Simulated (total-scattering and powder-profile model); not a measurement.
# Lines and peaks in the powder pattern of Bi₂Rh

Bi₂Rh in the monoclinic space group P2₁/c; a = 6.921 Å, b = 6.795 Å, c = 6.961 Å and β = 117.7°. The scan is simulated, not measured: kinematic lines for Cu Kα₁ and Kα₂ radiation, an instrument's peak width, crystallites of 200 nm, a background and counting noise; each point is the mean of three steps.

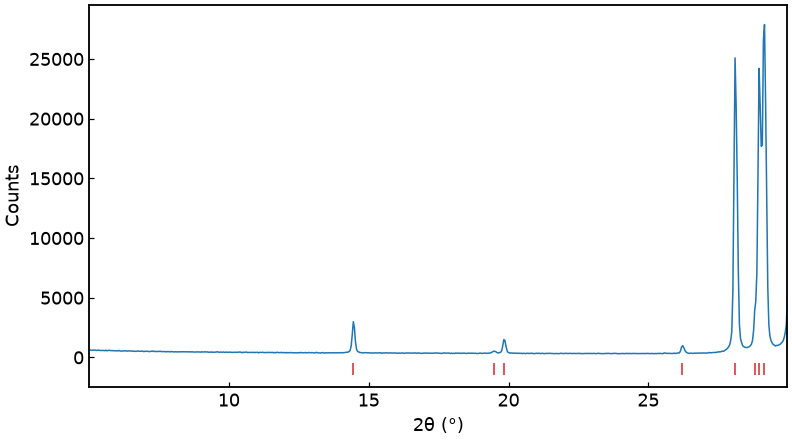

The ticks mark the lines that reach 0.4 % of the strongest. Of the six that reach 3 % of the strongest, five form maxima of their own and one merges with a neighbour. The highest peak, at 29.14°, is (200) with d = 3.063 Å. Kα₂ sets a second peak of half the height beside each line, 0.07° higher for (200) at 29.1°, where a line is 0.09° wide, so that the two merge.
